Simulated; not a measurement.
# Cu₃N: electron bands

Cu₃N, cubic, space group Pm3̄m (No. 221), a = 3.807 Å. The bands below were calculated with the PBEsol functional (a plane-wave cutoff of 515 eV and 6 × 6 × 6 k-points). Dots are the computed points. Zero is the top of the valence band.

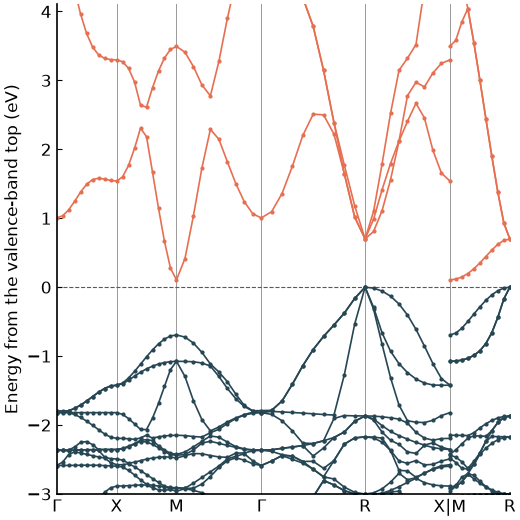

Along this path the valence-band top lies at R and the conduction-band bottom at M. The gap between them is 0.11 eV and indirect; the smallest vertical gap is 0.64 eV, between R and M (about 40 % of the way from R). Gaps from PBEsol tend to fall short of measured ones, often by a third or more.

Run time: 51 s on 4 threads of Arm Neoverse V1, shared host (SCF, optical response and bands, PBEsol, LAPW, Cu3N, 4 atoms, k-mesh 6×6×6, cutoff 515 eV, dense mesh 12×12×12).
